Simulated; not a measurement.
## MgIr: single-point calculation

System: MgIr (Pmma, 4 atoms in the cell).
Method: DFT, r2SCAN, plane waves, PAW, no spin polarisation.

The structure derives from a Materials Project entry. Figures and captions count atoms from 1; the log counts them from 0 in places.

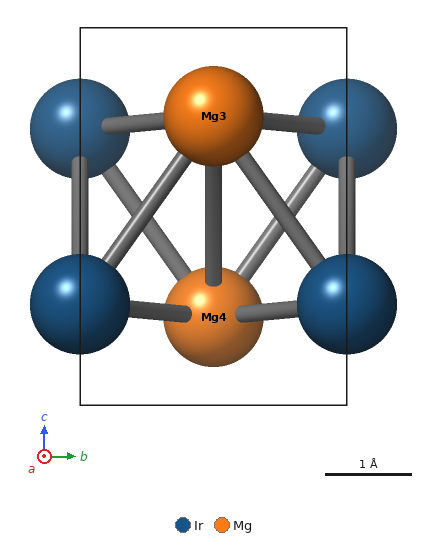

Fig. 1: The input geometry (ball-and-stick view of the cell of the calculation, along the a axis; atoms are numbered from 1 in the order of the input). An atom can appear more than once, as a periodic image.

The input:
```yaml
crystal:
  lattice:
    - [4.4140361192, 0.0, 0.0]
    - [0.0, 3.1204377912, 0.0]
    - [0.0, 0.0, 4.4141871192]
  atoms:
    - { symbol: Ir, position: [0.25, 0.0, 0.732282] }
    - { symbol: Ir, position: [0.75, 0.0, 0.267718] }
    - { symbol: Mg, position: [0.75, 0.5, 0.76575] }
    - { symbol: Mg, position: [0.25, 0.5, 0.23425] }
basis:
  ecutwfc: 500
  ecutrho_ratio: 4
kpoints:
  mp_grid: { grid: [8, 12, 8] }
hamiltonian:
  xc: r2scan
scf:
  occupations: { method: tetrahedron_uncorrected }
output:
  forces: true
  stress: true
```

Hardware: 4 threads of Arm Neoverse V1, 24 GiB of memory available, shared host.

Run as:
```bash
dft run input.yaml --threads 4 --pin off --max-ram 9216MiB --backend cpu --events-out ev --progress --plain --runs-dir out
```

Log:
```
Engine: dft, aarch64-unknown-linux-gnu
Pseudopotentials: kind: paw
Pseudopotential: Ir, paw, valence charge 17, recommended cutoff 500 eV (meta_gga), Ir.paw
Pseudopotential: Mg, paw, valence charge 10, recommended cutoff 500 eV (meta_gga), Mg.paw
Functional definition: r2SCAN
  parameter k0 = 0.174
  parameter k1 = 0.065
  parameter a1 = 4.9479
  exchange = r2scan_x(k0 = k0, k1 = k1, a1 = a1)
  correlation = r2scan_c
Crystal: 4 atoms, lattice volume = 60.800 Å³
Basis set: ecut = 500 eV, 1519 PW (Γ), exchange–correlation on 144×96×144 points (64 copies of the dense FFT grid, shifted against one another)
Bands: 33, of which v1, the nominal top of the filled ones, is band 27 counted from 1 (26 counted from 0)
Symmetry: 8 space group operations
Space group: Pmma (ITA 51), of the structure as read, at distance tolerance 3.9e-5 Å
k-points: 175 of 768
Non-local potential: Ir, projectors of the file, l = 0: 3, l = 1: 2, l = 2: 2, l = 3: 1
Non-local potential: Mg, projectors of the file, l = 0: 3, l = 1: 2, l = 2: 1
PAW form: soft (Blöchl's): semilocal exchange-correlation on the pseudo side does not see the compensation charge
PAW frozen core: Ir, regenerated for the run's functional (the file was generated under x = pbe(κ = 0.804, μ = 0.2195149727645171), c = pbe(β = 0.06672455060314922))
PAW frozen core: Mg, regenerated for the run's functional (the file was generated under x = pbe(κ = 0.804, μ = 0.2195149727645171), c = pbe(β = 0.06672455060314922))
PAW one-centre angular grid: Ir, 590 points (default); XC on 160 Gauss nodes
PAW one-centre angular grid: Mg, 302 points (default); XC on 224 Gauss nodes
Initial density: superposition of atomic densities (neutral atoms: chi_scale 0, normalization atom), corrected by the library's trained network
Initial wavefunctions: pseudopotential atomic-orbital guess
Functional: x = r2scan, c = r2scan; τ floored in thin density (d = 2e-4 eV/Å³)
SCF iter   1: F=—  HF=-27751.216724 eV  |F-HF|=—  |Δ(HF+E_count)|=         —  Δρ=1.39e-2  dr2=1.01e-1  dr2_τ=1.04e-1  ethr=1.77e-3  ⟨swp⟩=5.5  Hψ=20940  notcnv=0
preconditioner: auto → Kerker (q_TF=auto, 2.675 Å⁻¹)  [metal: no gap  n_scr=18 (ndim 8)  ℏωp=22.3 eV  f_vac=0.000]
SCF iter   2: F=—  HF=-27751.301248 eV  |F-HF|=—  |Δ(HF+E_count)|=   8.45e-2  Δρ=7.00e-3  dr2=2.01e-2  dr2_τ=2.42e-3  ethr=1.87e-4  ⟨swp⟩=2.0  Hψ=9907  notcnv=0  defer=199
SCF iter   3: F=—  HF=-27751.302136 eV  |F-HF|=—  |Δ(HF+E_count)|=   8.88e-4  Δρ=2.11e-3  dr2=2.11e-3  dr2_τ=8.93e-5  ethr=3.72e-5  ⟨swp⟩=2.0  Hψ=7927  notcnv=0  defer=199
SCF iter   4: F=—  HF=-27751.302401 eV  |F-HF|=—  |Δ(HF+E_count)|=   2.65e-4  Δρ=5.17e-4  dr2=2.76e-4  dr2_τ=8.90e-6  ethr=3.91e-6  ⟨swp⟩=3.0  Hψ=10360  notcnv=0  defer=199
SCF iter   5: F=—  HF=-27751.302389 eV  |F-HF|=—  |Δ(HF+E_count)|=   1.21e-5  Δρ=2.07e-4  dr2=1.94e-5  dr2_τ=4.33e-6  ethr=5.10e-7  ⟨swp⟩=2.1  Hψ=9295  notcnv=0  defer=199
SCF iter   6: F=—  HF=-27751.302391 eV  |F-HF|=—  |Δ(HF+E_count)|=   2.51e-6  Δρ=6.88e-5  dr2=1.69e-6  dr2_τ=1.90e-7  ethr=3.60e-8  ⟨swp⟩=2.1  Hψ=10821  notcnv=0  defer=199
SCF iter   7: F=-27751.302392 eV  HF=-27751.302392 eV  |F-HF|=1.21e-8  |Δ(HF+E_count)|=   8.63e-7  Δρ=8.33e-6  dr2=2.11e-8  dr2_τ=3.14e-9  ethr=1.85e-10  ⟨swp⟩=5.2  Hψ=25863  notcnv=0
SCF 1 converged in 7 iterations: F = -27751.302392 eV  dr2 = 2.11e-8
  greatest PAW one-centre occupation: 1.001 electrons in one spin orbital (limit 2), on the Ir atom at site 1 (counted from 0), in its partial waves of l = 1
```

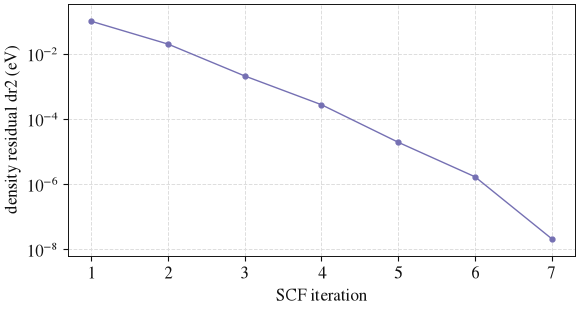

Fig. 2: Convergence of the self-consistent field: density residual dr2 against the SCF iteration. The residual falls at every step.

```
SCF converged after 7 iterations
Free energy (F): -27751.302392 eV
Harris-Foulkes:  -27751.302392 eV  (|F-HF|=1.21e-8)
Internal energy: -27751.301634 eV  (E = F + TS)
E sigma→0 (E₀):  -27751.302392 eV
Entropy (-TS):   -0.000758 eV (-0.190 meV/atom)
Fermi energy:    14.897626 eV
--- Per-component energies (eV) ---
  E_band       = -1017.726594
  E_kinetic    = 1402.404764
  E_local      = -5480.815495  (includes V_loc(G=0)·N_el)
  E_nonlocal   = 341.763753
  E_hartree    = 1991.627778
  E_xc         = -565.931824
  E_vxc        = -748.332009  (∫ρ·V_xc dr)
  E_paw        = -19091.065373  (= ΣΔE_a)
  E_vpaw       = -563.820192  (= ΣTr[D̂ρ^β])
  E_aug_tail   = -0.000040  (compensation charges beyond the density's cutoff)
  E_vtau       = 47.810720  (kinetic-family band-sum trace: ∫τ·v_τ [+ j·A + Jᵃ·Aᵃ] dr)
  E_ewald      = -6348.598993
  E_core_change = -0.686203  (= ΣΔE_core)
  E_smearing   = -0.000758  (= −TS)
  E_closure    = 0.000000  (closes the sum)
  Σ components = -27751.302392   (vs F -27751.302392, Δ=0.00e0)
--- Forces (eV/Å), atoms counted from 1 ---
  atom   1  Ir     0.00000000     0.00000000    -0.06812253
  atom   2  Ir     0.00000000     0.00000000     0.06812253
  atom   3  Mg     0.00000000     0.00000000    -0.01362967
  atom   4  Mg     0.00000000     0.00000000     0.01362967
  max |Σ_I F_I| component: 1.73e-18 eV/Å
--- Stress (GPa, compression-positive) ---
       -4.049399       0.000000       0.000000
        0.000000      -3.583887       0.000000
        0.000000       0.000000      -4.222298
  P = ⅓ Tr σ = -3.9519 GPa (-39.519 kbar)
--- Band table (eV; the first three rows and the last of 175) ---
  k-point 0: bands = ["-77.9304", "-77.9225", "-61.8202", "-61.8172", "-34.2952", "-34.2919", "-34.1925", "-34.1886", "-34.1746", "-34.1544", "-26.9415", "-26.9409", "-26.9203", "-26.9196", "-26.9190", "-26.9180", "6.4506", "10.4207", "11.4757", "11.4859", "11.5374", "13.6294", "13.6456", "14.6115", "14.8107", "14.8502", "15.3078", "15.5566", "16.1583", "18.6119", "23.3076", "23.3413", "23.4052"]
  k-point 1: bands = ["-77.9301", "-77.9227", "-61.8202", "-61.8173", "-34.2920", "-34.2884", "-34.1958", "-34.1919", "-34.1739", "-34.1550", "-26.9408", "-26.9408", "-26.9210", "-26.9204", "-26.9197", "-26.9182", "6.6039", "10.4935", "11.3991", "11.5450", "11.5455", "13.6690", "13.6756", "14.3892", "14.7240", "14.7445", "14.8026", "15.1147", "16.8009", "19.1731", "23.0018", "23.0060", "23.5495"]
  k-point 2: bands = ["-77.9295", "-77.9233", "-61.8199", "-61.8176", "-34.2832", "-34.2785", "-34.2052", "-34.2008", "-34.1720", "-34.1567", "-26.9402", "-26.9389", "-26.9246", "-26.9217", "-26.9206", "-26.9185", "7.0539", "10.4211", "11.2542", "11.6796", "11.7539", "13.7652", "13.7815", "13.7844", "13.9316", "14.4964", "14.5709", "14.6708", "17.7712", "20.0687", "22.1154", "22.3173", "24.2459"]
  k-point 174: bands = ["-77.9230", "-77.9230", "-61.8173", "-61.8173", "-34.2942", "-34.2942", "-34.2701", "-34.2701", "-34.1713", "-34.1713", "-26.9413", "-26.9413", "-26.9410", "-26.9410", "-26.9172", "-26.9172", "10.4306", "10.4306", "11.4975", "11.4975", "13.6183", "13.6183", "13.6299", "13.6299", "15.2675", "15.2675", "15.3731", "15.3731", "16.2618", "16.2618", "18.6412", "18.6412", "23.8968"]
```

Summary:

| quantity | value |
| --- | --- |
| outcome | converged |
| space group (tolerance 0.01 Å) | Pmma (51) |
| electrons treated | 54 |
| free energy | −27751.3024 eV |
| Fermi energy | 14.898 eV |
| pressure | −3.95 GPa |
| largest force (length of the vector) | 0.068 eV/Å |
| wall time | 14 s (CPU time 48 s) |
| peak memory | 0.69 GiB |

Remarks:

Settings chosen away from the usual ones: scf.occupations.width = null, scf.occupations.method = "tetrahedron_uncorrected". Spin–orbit coupling is left out, which matters for Ir.
